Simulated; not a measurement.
Molecular dynamics, with input and output: C$_{2}$H$_{6}$SSi (part 1 of 2)

System: C$_{2}$H$_{6}$SSi.
Method: RKS revPBE-d4/def2-SVP.

The geometry comes from this level: PBE0-D4/def2-TZVP. Figures and captions count atoms from 1; the log counts them from 0 in places.

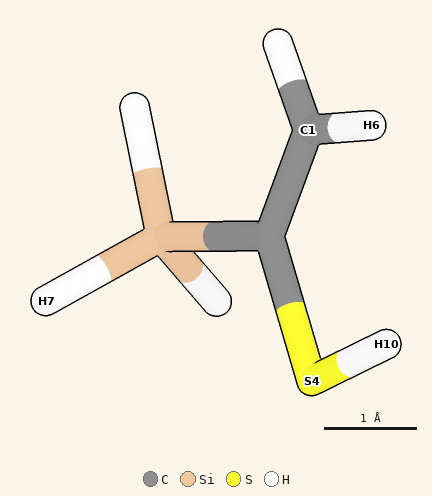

Fig. 1: The input geometry (stick view, seen at a tilt; atoms are numbered from 1 in the order of the input).

Input:
```yaml
crystal:
  periodic: [false, false, false]
  atoms:
    - {symbol: C, position_ang: [-0.648114, 1.261163, 0.087709]}
    - {symbol: C, position_ang: [0.137342, 0.248546, -0.283334]}
    - {symbol: Si, position_ang: [0.080236, -1.378111, 0.647283]}
    - {symbol: S, position_ang: [1.268377, 0.296444, -1.619887]}
    - {symbol: H, position_ang: [-1.325200, 1.155959, 0.927873]}
    - {symbol: H, position_ang: [-0.648099, 2.220585, -0.422802]}
    - {symbol: H, position_ang: [1.416706, -1.695149, 1.213500]}
    - {symbol: H, position_ang: [-0.313810, -2.481096, -0.266729]}
    - {symbol: H, position_ang: [-0.916290, -1.238859, 1.738188]}
    - {symbol: H, position_ang: [1.031653, 1.559520, -2.018801]}
basis:
  gaussian: {orbitals: def2-SVP}
hamiltonian: {xc: {name: revPBE}, dispersion: d4}
md: {timestep: 2 fs, n_steps: 20, ensemble: nvt_langevin, temperature: 1000, initial_velocities: maxwell_boltzmann, friction: 0.01, seed: 74}
```

Hardware: 2 threads of Arm Neoverse V2, 23 GiB of memory available, shared host.

Command:
```bash
dft run in.yaml --threads 2 --pin off --events-out ev --progress --plain --max-ram 4352MiB
```

The program's output:
```
Functional definition: revPBE
  name "revPBE"
  cite "Zhang & Yang, Phys. Rev. Lett. 80, 890 (1998) doi:10.1103/PhysRevLett.80.890"
  cite "Perdew, Burke & Ernzerhof, Phys. Rev. Lett. 77, 3865 (1996) doi:10.1103/PhysRevLett.77.3865"
  parameter kappa = 1.245
  parameter beta = 0.06672455060314922
  exchange = pbe_x(kappa = kappa, mu = beta*pi^2/3)
  correlation = pbe_c(beta = beta)
1065 factors; their error is unknown
mean field evaluation 1: about -20862.3315 eV, gradient 6.0e1 eV
mean field evaluation 2: about -20795.4126 eV, gradient 1.3e2 eV
mean field evaluation 4: about -20871.0114 eV, gradient 2.2e1 eV
mean field evaluation 8: about -20872.2691 eV, gradient 2.2e-1 eV
mean field evaluation 16: about -20872.1988 eV, gradient 1.2e-4 eV
mean field -20872.19878624 eV, -767.0391577097 hartree, gradient 5.1e-5 eV, S^2 0.000000; 0 other end points of the search recorded, 0 dependent functions left out
the calculation of the forces begins
reference -20872.19882799 eV, -767.0391592441 hartree; 24, 24 occupied and 70, 70 virtual orbitals, 1065 factors
md step     0: t =     0.00 fs  T =   900.0 K  F+E_penalty+E_count = -20872.90905267 eV  E_kin = 1.163340 eV  (28 SCF iters)
these checks for a lower state are left out or cut short: starts, cluster_reference, orbital_swaps, neighbouring_geometries, increment
1065 factors; their error is unknown
mean field -20872.06563342 eV, -767.0342644340 hartree, gradient 1.2e-5 eV, S^2 0.000000; 0 other end points of the search recorded, 0 dependent functions left out
[... from here on the field's lines of each further geometry are left out, up to the last ...]
md step     1: t =     2.00 fs  T =   713.8 K  F+E_penalty+E_count = -20872.77010733 eV  E_kin = 0.922666 eV  (31 SCF iters, 7 dispersion substeps)
md step     2: t =     4.00 fs  T =   537.5 K  F+E_penalty+E_count = -20872.61041509 eV  E_kin = 0.694811 eV  (31 SCF iters, 7 dispersion substeps)
md step     3: t =     6.00 fs  T =   419.3 K  F+E_penalty+E_count = -20872.48306318 eV  E_kin = 0.541926 eV  (31 SCF iters, 7 dispersion substeps)
md step     4: t =     8.00 fs  T =   418.2 K  F+E_penalty+E_count = -20872.43234183 eV  E_kin = 0.540551 eV  (31 SCF iters, 7 dispersion substeps)
md step     5: t =    10.00 fs  T =   427.0 K  F+E_penalty+E_count = -20872.37206437 eV  E_kin = 0.551915 eV  (30 SCF iters, 7 dispersion substeps)
md step     6: t =    12.00 fs  T =   407.4 K  F+E_penalty+E_count = -20872.34030582 eV  E_kin = 0.526545 eV  (30 SCF iters, 7 dispersion substeps)
md step     7: t =    14.00 fs  T =   517.8 K  F+E_penalty+E_count = -20872.48995347 eV  E_kin = 0.669319 eV  (29 SCF iters, 7 dispersion substeps)
md step     8: t =    16.00 fs  T =   581.9 K  F+E_penalty+E_count = -20872.43696843 eV  E_kin = 0.752158 eV  (30 SCF iters, 7 dispersion substeps)
md step     9: t =    18.00 fs  T =   527.1 K  F+E_penalty+E_count = -20872.29583569 eV  E_kin = 0.681299 eV  (31 SCF iters, 7 dispersion substeps)
md step    10: t =    20.00 fs  T =   562.3 K  F+E_penalty+E_count = -20872.37214435 eV  E_kin = 0.726847 eV  (31 SCF iters, 7 dispersion substeps)
md step    11: t =    22.00 fs  T =   596.0 K  F+E_penalty+E_count = -20872.45594122 eV  E_kin = 0.770413 eV  (31 SCF iters, 7 dispersion substeps)
md step    12: t =    24.00 fs  T =   652.0 K  F+E_penalty+E_count = -20872.52184006 eV  E_kin = 0.842792 eV  (30 SCF iters, 7 dispersion substeps)
md step    13: t =    26.00 fs  T =   444.5 K  F+E_penalty+E_count = -20872.20839934 eV  E_kin = 0.574618 eV  (31 SCF iters, 7 dispersion substeps)
md step    14: t =    28.00 fs  T =   549.4 K  F+E_penalty+E_count = -20872.34698631 eV  E_kin = 0.710099 eV  (31 SCF iters, 7 dispersion substeps)
md step    15: t =    30.00 fs  T =   651.9 K  F+E_penalty+E_count = -20872.48048412 eV  E_kin = 0.842654 eV  (31 SCF iters, 7 dispersion substeps)
md step    16: t =    32.00 fs  T =   527.9 K  F+E_penalty+E_count = -20872.21532378 eV  E_kin = 0.682335 eV  (31 SCF iters, 7 dispersion substeps)
md step    17: t =    34.00 fs  T =   499.2 K  F+E_penalty+E_count = -20872.25817482 eV  E_kin = 0.645258 eV  (30 SCF iters, 7 dispersion substeps)
md step    18: t =    36.00 fs  T =   437.8 K  F+E_penalty+E_count = -20872.12548643 eV  E_kin = 0.565865 eV  (30 SCF iters, 7 dispersion substeps)
md step    19: t =    38.00 fs  T =   537.4 K  F+E_penalty+E_count = -20872.17382084 eV  E_kin = 0.694596 eV  (31 SCF iters, 7 dispersion substeps)
the calculation of the forces begins
reference -20871.56430356 eV, -767.0158409016 hartree; 24, 24 occupied and 70, 70 virtual orbitals, 1065 factors
1065 factors; their error is unknown
mean field evaluation 192: about -20871.5643 eV, gradient 3.5e-2 eV
mean field -20871.56426166 eV, -767.0158393616 hartree, gradient 1.4e-5 eV, S^2 0.000000; 1 other end points of the search recorded, 0 dependent functions left out
the calculation of the forces begins
reference -20871.56430356 eV, -767.0158409016 hartree; 24, 24 occupied and 70, 70 virtual orbitals, 1065 factors
md step    20: t =    40.00 fs  T =   597.4 K  F+E_penalty+E_count = -20872.26766671 eV  E_kin = 0.772255 eV  (29 SCF iters, 7 dispersion substeps)
```

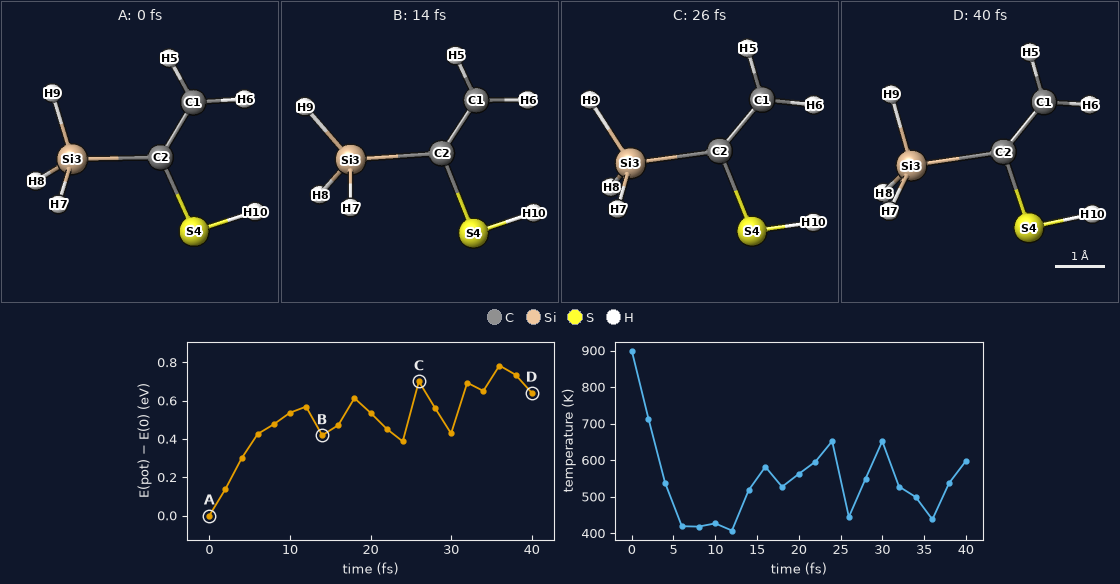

Fig. 2: Frames of the molecular dynamics (ball-and-stick, seen at a tilt) above the curves, on which the letters mark them. The trajectory kept here has 21 frames over 40 fs. The temperature starts at 900 K, ranges from 407 to 900 K and averages 551 K over the second half. The potential energy ends 0.641 eV above its first value. After an unweighted best fit of the last frame on the first, the root-mean-square displacement is 0.24 Å, and H5 has moved furthest (0.39 Å).

```
Total energy: -20872.26770861 eV, -767.0416905604 hartree
Atom 0 at    -0.484726     1.604773     0.050776 Å, force    -1.723360    -0.795633     2.430446 eV/Å
Atom 1 at     0.136536     0.443835    -0.159491 Å, force     0.664467    -1.888250     0.177162 eV/Å
Atom 2 at     0.051211    -1.373167     0.564540 Å, force    -2.758130     0.857525    -0.170516 eV/Å
Atom 3 at     1.266005     0.262407    -1.457527 Å, force     1.017996    -0.083640    -1.199581 eV/Å
Atom 4 at    -1.213538     1.775110     0.877269 Å, force     0.304329    -0.313435    -0.159921 eV/Å
Atom 5 at    -0.433530     2.397390    -0.630757 Å, force     0.457173     1.714028    -1.409494 eV/Å
Atom 6 at     1.239846    -2.021427     1.093688 Å, force     0.895696    -0.028632     0.339729 eV/Å
Atom 7 at    -0.409337    -2.307483    -0.661684 Å, force     0.227520     0.862090     1.138765 eV/Å
Atom 8 at    -1.028539    -1.141592     1.704429 Å, force     0.687157    -0.657268    -0.778371 eV/Å
Atom 9 at     1.408696     1.585638    -1.689695 Å, force     0.227152     0.333214    -0.368219 eV/Å
Dipole moment:     0.008439     0.171904     0.024542 e Å
```

Trajectory as extended XYZ (Å, eV, eV/Å), 21 frames, from step=0 to step=20:
```
10
Properties=species:S:1:pos:R:3:forces:R:3 step=0 time_fs=0.0 energy=-20872.90905 temperature=900.0
C    -0.6481    1.2612    0.0877   -0.4810   0.5821   0.2483
C     0.1373    0.2485   -0.2833    0.4613  -0.6098  -0.2108
Si    0.0802   -1.3781    0.6473    0.0145  -0.1091   0.0409
S     1.2684    0.2964   -1.6199    0.4923  -0.5308  -0.2862
H    -1.3252    1.1560    0.9279   -0.3900  -0.0314   0.4698
H    -0.6481    2.2206   -0.4228   -0.0061   0.5435  -0.2830
H     1.4167   -1.6951    1.2135    0.3013  -0.0869   0.1331
H    -0.3138   -2.4811   -0.2667   -0.0862  -0.2635  -0.1986
H    -0.9163   -1.2389    1.7382   -0.2148   0.0161   0.2422
H     1.0317    1.5595   -2.0188   -0.0914   0.4898  -0.1558
10
Properties=species:S:1:pos:R:3:forces:R:3 step=1 time_fs=2.0 energy=-20872.77011 temperature=713.8
C    -0.6479    1.2884    0.1040    0.6388  -0.7194  -0.5812
C     0.1410    0.2400   -0.2868   -0.7142   0.7161   0.4006
Si    0.0610   -1.3826    0.6389    2.2608  -1.0613  -0.4850
S     1.2748    0.2953   -1.6245    0.3950  -1.1547   0.0165
H    -1.3162    1.2049    0.9437   -0.5377  -0.1892   0.7141
H    -0.6808    2.2383   -0.4251    0.1491   0.5042  -0.2911
H     1.5045   -1.6947    1.2159   -0.9528   0.2295  -0.3773
H    -0.2128   -2.5454   -0.3086   -0.1405   0.2977   0.2012
H    -0.8291   -1.3400    1.7645   -0.9747   0.1249   0.8484
H     1.0380    1.5567   -1.9202   -0.1238   1.2522  -0.4460
10
Properties=species:S:1:pos:R:3:forces:R:3 step=2 time_fs=4.0 energy=-20872.61041 temperature=537.5
C    -0.6498    1.3127    0.1161    0.8205  -1.3416  -0.7128
C     0.1436    0.2325   -0.2867   -1.5043   1.7920   0.7130
Si    0.0454   -1.3866    0.6305    2.7769  -1.5550   0.0243
S     1.2816    0.2896   -1.6309    0.0238  -0.3511   0.0216
H    -1.3192    1.2368    0.9831   -0.0572  -0.1619   0.0967
H    -0.7157    2.2624   -0.4456    0.2678  -0.0088   0.0332
H     1.5570   -1.6886    1.2005   -1.4189   0.3411  -0.5173
H    -0.1258   -2.5876   -0.3318   -0.2845   0.6045   0.3840
H    -0.7861   -1.4374    1.8352   -0.7021   0.1719   0.2848
H     1.0535    1.5941   -1.8585    0.0780   0.5088  -0.3275
10
Properties=species:S:1:pos:R:3:forces:R:3 step=3 time_fs=6.0 energy=-20872.48306 temperature=419.3
C    -0.6494    1.3320    0.1271    0.6387  -1.7135  -0.4103
C     0.1429    0.2354   -0.2808   -1.8087   2.1093   0.7993
Si    0.0334   -1.3922    0.6237    2.4201  -1.5258   1.0663
S     1.2877    0.2827   -1.6370   -0.4036   0.8053   0.1141
H    -1.3225    1.2706    1.0261    0.4429  -0.1322  -0.6021
H    -0.7290    2.2663   -0.4667    0.2978  -0.0813   0.1815
H     1.5481   -1.6657    1.1665   -1.2950   0.3032  -0.4231
H    -0.0663   -2.5921   -0.3322   -0.4440   0.5037   0.2475
H    -0.7706   -1.5306    1.9251   -0.1422   0.3214  -0.7558
H     1.0742    1.6456   -1.8142    0.2940  -0.5901  -0.2175
10
Properties=species:S:1:pos:R:3:forces:R:3 step=4 time_fs=8.0 energy=-20872.43234 temperature=418.2
C    -0.6445    1.3463    0.1337    0.7071  -1.9673  -0.2187
C     0.1371    0.2485   -0.2709   -1.6787   1.7247   0.6796
Si    0.0267   -1.3990    0.6184    1.5062  -1.0542   1.6638
S     1.2940    0.2776   -1.6412   -0.6974   1.2948   0.3622
H    -1.3032    1.3054    1.0417    0.3773  -0.1716  -0.5828
H    -0.7093    2.2583   -0.4663    0.2392   0.4155  -0.0610
H     1.4806   -1.6328    1.1081   -0.4741   0.1338  -0.0756
H    -0.0506   -2.5680   -0.3255   -0.5435   0.1152  -0.1143
H    -0.7692   -1.6245    1.9888    0.1907   0.5240  -1.4179
H     1.1035    1.6704   -1.7763    0.3731  -1.0147  -0.2355
10
Properties=species:S:1:pos:R:3:forces:R:3 step=5 time_fs=10.0 energy=-20872.37206 temperature=427.0
C    -0.6363    1.3573    0.1350    1.1843  -2.1177  -0.5638
C     0.1262    0.2686   -0.2590   -1.1710   0.8305   0.3551
Si    0.0241   -1.4050    0.6145   -0.0598  -0.4192   1.4694
S     1.2990    0.2743   -1.6445   -0.8259   0.8527   0.6582
H    -1.2585    1.3236    1.0199   -0.4470  -0.1831   0.4772
H    -0.6730    2.2466   -0.4532    0.1592   1.2825  -0.5730
H     1.3962   -1.5945    1.0462    1.1177  -0.1488   0.5009
H    -0.0629   -2.5295   -0.3380   -0.5674  -0.2713  -0.4654
H    -0.7781   -1.7204    1.9934    0.2995   0.7066  -1.5562
H     1.1472    1.6493   -1.7505    0.3103  -0.5322  -0.3024
10
Properties=species:S:1:pos:R:3:forces:R:3 step=6 time_fs=12.0 energy=-20872.34031 temperature=407.4
C    -0.6234    1.3663    0.1307    0.9552  -0.6715  -1.0592
C     0.1125    0.2949   -0.2469   -0.2517  -0.6630  -0.1076
Si    0.0220   -1.4093    0.6122   -0.9003   0.0468   0.8890
S     1.2996    0.2743   -1.6445   -0.8277  -0.2913   0.8750
H    -1.2255    1.3378    1.0030   -0.9941  -0.0965   1.1638
H    -0.6304    2.2600   -0.4674    0.0951   1.0347  -0.3241
H     1.3634   -1.5706    1.0078    2.0385  -0.3080   0.7997
H    -0.0875   -2.4860   -0.3746   -0.5205  -0.4365  -0.6214
H    -0.7850   -1.7938    1.9408    0.2160   0.7806  -1.2634
H     1.2062    1.6080   -1.7360    0.1895   0.6046  -0.3518
```

Cost: the run behind this (10 atoms in its input) took 32 s of wall time on 2 threads of Arm Neoverse V2. The machine was shared, and the program was a development build.
